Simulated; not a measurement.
# Charge state 0 of V_S (site 1) in SrAl2S4 (Cccm), part 2 of 2

One charge state (0) of a vacancy in SrAl2S4 (Cccm), run in a cell of 56 host atoms with 1 S taken out.

Plane-wave PAW DFT, PBEsol; relaxation and single points of a defect supercell.

So far: The starting structure; Geometry, PBEsol.

## Step 3: Single point

Level of this step: plane-wave PAW DFT, PBEsol; single point of a neutral defect supercell on the structure relaxed with PBEsol.

The relaxed structure is kept and the sampling changed to a 2×2×2 shifted mesh. This run also reports how far each state near the gap is spread.

The sampling is now a 2×2×2 shifted mesh.

Contents of q0.point/input.yaml:

```yaml
crystal:
  checkpoint: "../q0.relax.run"
  host: checkpoint
basis:
  ecutwfc: 420
  xc_grid: 2
hamiltonian:
  xc: pbesol
kpoints:
  mp_grid: { grid: [2, 2, 2], shift: [0.5, 0.5, 0.5] }
scf:
  occupations: { method: fermi_dirac, width: 0.01 }
  max_iter: 100
output:
  forces: true
  eigenvalues: true
  charged_corrections:
    epsilon: [5.15, 4.65, 4.64]
    static_epsilon: [9.32, 8.46, 7.92]
    defect_position: [0.323636, 0.676364, 0.591067]
  eigenstates: { localisation: true }
  populations: true
  band_densities: [{ bands: [v1, v1] }, { bands: [c1, c1] }]
  write_density: true
  write_potential: true
  volumetric_format: npy
checkpoint:
  read: "../q0.relax.run"
  write: "../q0.point.run"
  compress: false
  write_wavefunctions: false
  write_every: 100000
```

Launch:

```sh
> dft run input.yaml --threads 4 --pin off --max-ram 7536MiB --backend cpu --events-out ev --progress --plain --runs-dir out
```

Numbers of over 12 decimals in the logs are rounded to 6 here.

The log of the run:

```text
[...]
crystal.checkpoint: the structure is that of <dir>, a `relax` run, at its step 6: its result, under pbesol at a charge of 0 e; 55 atoms read, 0 with a starting moment; crystal.structure_sha256 for this input is
[...]
Crystal: 55 atoms, lattice volume = 1277.713 Å³
Basis set: ecut = 420 eV, 24919 PW (Γ), exchange–correlation on 200×162×160 points (8 copies of the dense FFT grid, shifted against one another)
Bands: 212, of which v1, the nominal top of the filled ones, is band 157 counted from 1 (156 counted from 0)
Symmetry: 1 space group operations
[...]
k-points: 4 of 8 (time reversal used)
[...]
iter 1 solved again at ethr=7.68e-7 eV; its pass at ethr=3.10e-3 eV (dr2=2.41e-3 eV) is discarded
[...]
SCF iter   6: F=-63841.336518 eV  HF=-63841.336518 eV  |F-HF|=2.45e-8  |Δ(HF+E_count)|=   2.43e-7  Δρ=9.93e-7  dr2=3.41e-8  ethr=3.18e-11  ⟨swp⟩=16.8  Hψ=7379  notcnv=0
SCF 1 converged in 6 iterations: F = -63841.336518 eV  dr2 = 3.41e-8
[...]
SCF converged after 6 iterations
Free energy (F): -63841.336518 eV
[...]
Internal energy: -63841.336518 eV  (E = F + TS)
E sigma→0 (E₀):  -63841.336518 eV
Fermi energy:    6.566501 eV
[...]
--- Forces (eV/Å), atoms counted from 1 ---
  atom   1  Sr    -0.00338302    -0.00290733    -0.00449965
  atom   2  Sr    -0.00487974    -0.00071391    -0.00192421
  [... 3 atoms left out ...]
  atom   6  Sr    -0.00616330     0.00476851     0.00131238
  [... 3 atoms left out ...]
  atom  10  Al    -0.01687303     0.00038067    -0.00162954
  [... 1 atom left out ...]
  atom  12  Al     0.00079870    -0.00259879    -0.00400212
  atom  13  Al    -0.00702511     0.04255409     0.00316665
  [... 14 atoms left out ...]
  atom  28  S      0.01445293    -0.01021130    -0.00529552
  atom  29  S     -0.03511624    -0.01584497    -0.00312614
  atom  30  S      0.01900522    -0.00468212    -0.00472107
  [... 14 atoms left out ...]
  atom  45  S      0.02933486     0.01251822     0.02400470
  [... 9 atoms left out ...]
  atom  55  S     -0.02643625    -0.01325298    -0.01521396
  max |Σ_I F_I| component: 2.58e-5 eV/Å
--- Band table (eV) ---
[...]
[... further k-points left out ...]
--- Löwdin populations: 55 sites ---
  site symbol       q [e]
     0     Sr      8.3261
     1     Sr      8.3173
  [... 3 atoms left out ...]
     5     Sr      8.3172
  [... 3 atoms left out ...]
     9     Al      2.7496
  [... 1 atom left out ...]
    11     Al      2.4550
    12     Al      2.7294
  [... 14 atoms left out ...]
    27      S      6.5985
    28      S      6.5892
    29      S      6.5766
  [... 14 atoms left out ...]
    44      S      6.5697
  [... 9 atoms left out ...]
    54      S      6.5688
  spilling = 0.012405 (of n_electrons = 314.000000)
--- Band densities, each state counted as filled ---
  window                                       electrons  max residual (eV)  cut levels
  bands: [v1, v1]                               2.000000             1.8e-9           0
  bands: [c1, c1]                               2.000000             4.9e-4           0
```

The job ended after 86 s (4 threads of Arm Neoverse V1, shared host; peak memory 4.7 GiB).

In the SCF lines HF is the Harris–Foulkes energy and dr2 the Hartree energy of the density residual, in eV; the loop may stop once dr2 is under the threshold and the program's other checks hold. Hψ counts applications of the Hamiltonian.

Under PBEsol at a 2×2×2 shifted mesh the largest force component on this structure is 0.07 eV/Å.

From eigenstates.tsv, first k-point; energies on the run's zero. The participation number counts the atoms that a state is spread over, of 55; bands count from 0.

```
spin  band  energy (eV)  occupation  participation  largest share on  share
both   151        4.040        2.00           30.2               S26   0.08
both   152        4.078        2.00           19.8               S26   0.11
both   153        4.123        2.00           30.1               S42   0.06
both   154        4.144        2.00           25.4               S35   0.06
both   155        4.178        2.00           22.7               S28   0.08
both   156        5.261        2.00            6.4              Al13   0.26
both   157        7.843        0.00           11.9              Al13   0.20
both   158        8.237        0.00           21.6              Al13   0.13
both   159        8.296        0.00           38.5               Sr6   0.07
both   160        8.342        0.00           45.9               Al9   0.04
both   161        8.414        0.00           45.7              Al10   0.04
```

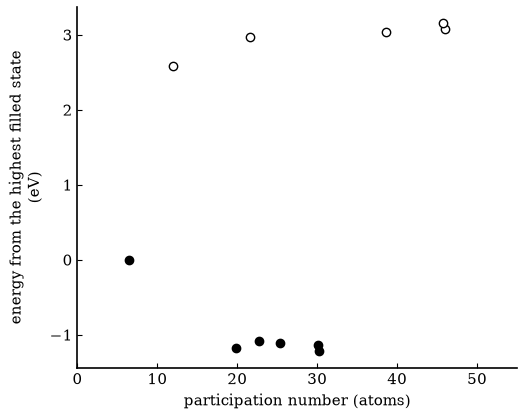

States next to the filling edge at the first k-point: energy against spread. Filled marks are occupied, open marks empty.

Under PBEsol at the first k-point of a 2×2×2 shifted mesh, the highest filled state is spread over 6 of 55 atoms, and the lowest empty one, 2.58 eV above it, is spread over 12 of 55 atoms.

Valence electrons by atom (Löwdin), nearest atoms first, with the excess over far atoms of the same element, which can also hold differences between inequivalent host sites (the log counts sites from 0):

```
atom  distance from the centre (Å)  electrons  excess
Al13                          2.02      2.729   0.278
Al10                          2.18      2.750   0.298
 Sr6                          3.11      8.317  -0.007
 Sr2                          3.12      8.317  -0.007
 S29                          3.19      6.589   0.020
 S28                          3.54      6.599   0.029
 S30                          3.64      6.577   0.007
 S45                          3.69      6.570   0.000
```

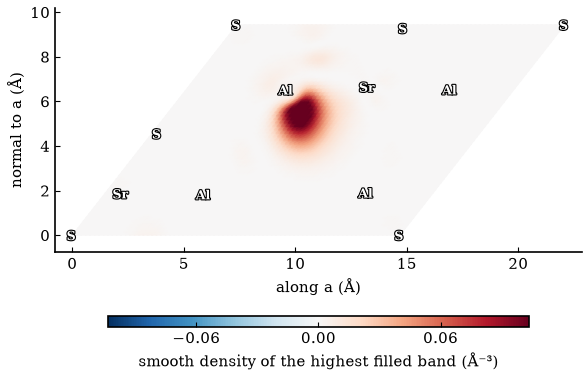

Smooth density of the highest filled band in the ab plane at fractional z = 0.591, through the centre, with atoms of Sr and Al and S within 0.45 Å of it.

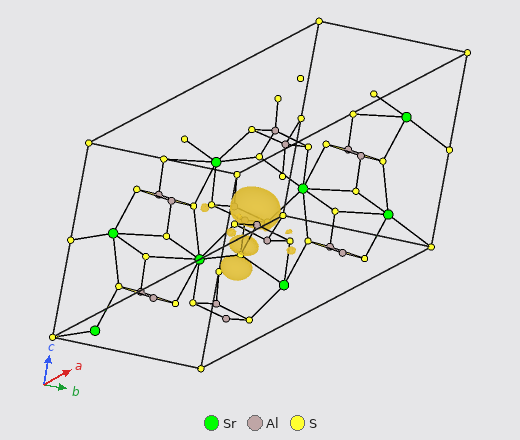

Surface of smooth density of the highest filled band = 0.027 Å⁻³, which holds about 50 % of the integral of its size. Bonds to atoms that aren't drawn are left out.

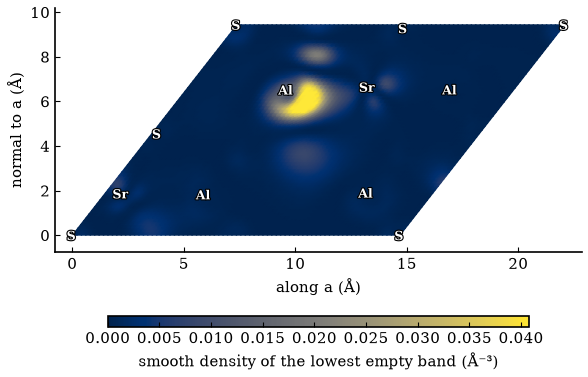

Smooth density of the lowest empty band in the ab plane at fractional z = 0.591, through the centre, with atoms of Sr and Al and S within 0.45 Å of it.

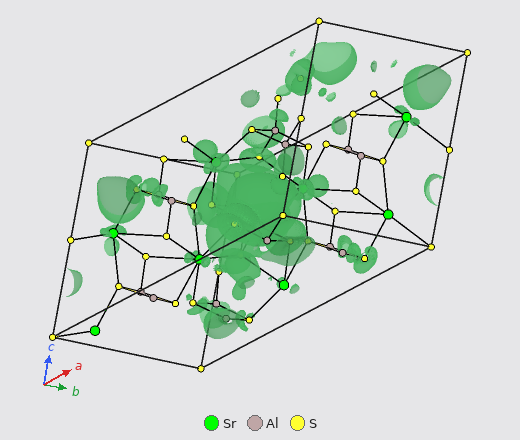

Surface of smooth density of the lowest empty band = 0.0027 Å⁻³, which holds about 70 % of the integral of its size. Bonds to atoms that aren't drawn are left out.

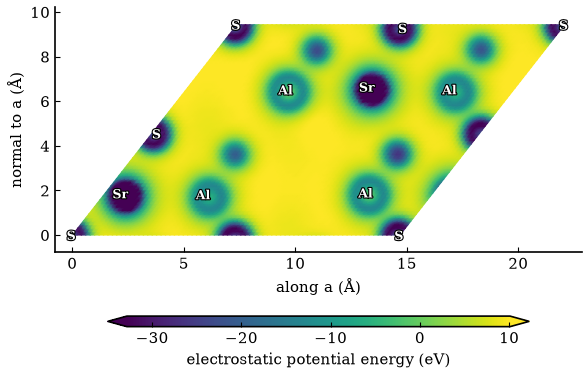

Electrostatic potential energy in the ab plane at fractional z = 0.591, through the centre, with atoms of Sr and Al and S within 0.45 Å of it. With pseudopotentials it is smooth inside the atoms' cores, unlike the true potential.

From the caveats of place-levels on the PBEsol run of this state at a 2×2×2 shifted mesh, each cut to its opening words:

- charge 0: its displacements don't fall off away from the defect: farther atoms stand 0.022 Å off the host's places

## Step 4: What came out

| Property | Result |
| --- | --- |
| charge | 0 |
| total moment | none, the run has no spin polarisation |
| energy gained in the first finished relaxation of this state as set up | 0.93 eV, from the randomly displaced start |
| largest displacement from the ideal sites | 0.25 Å |
| atoms nearest to the centre | Al 2.02, Al 2.18, Sr 3.11, Sr 3.12, S 3.19, S 3.54 Å |
| highest filled state at the first k-point | spread over 6 of 55 atoms |
| lowest empty state at the first k-point | 2.58 eV above it, spread over 12 of 55 atoms |

**Reading.** At charge 0 the cell relaxes by 0.93 eV from its start (a figure that depends in part on that start) in its first finished relaxation; after the last one (PBEsol) atoms stand up to 0.25 Å from the ideal sites; at the first k-point the highest filled state is spread over 6 of 55 atoms and the lowest empty one lies 2.58 eV above it. place-levels (PBEsol) holds charge 0 at 0 μB, and puts (+1/0) at 1.34 eV and (0/−1) at 3.45 eV above the valence top, with a gap of 3.80 eV. The energy fell by 0.929 eV from the randomly displaced start; against the sites as typed, Al13 ends farthest off, by 0.25 Å, once the mean shift is taken out. Keep in mind: PBEsol makes the gap too small and tends to spread out bound carriers.

[Logs are printed without paths, hosts, clocks, repeated set-up lines and the standing remarks that a program may print on its own settings, such as how far it seeks lower states.]

[Hosts, paths, dates, database ids (printed as entryN), source tags and the programs' standing remarks are cut or masked in the printed files.]

[A defect's name tells the site on which it was built; relaxed atoms can leave that site.]

[For some hosts the program warned that the k-mesh of the response run may be too coarse for force constants and the static dielectric constant; such warnings are not shown here.]
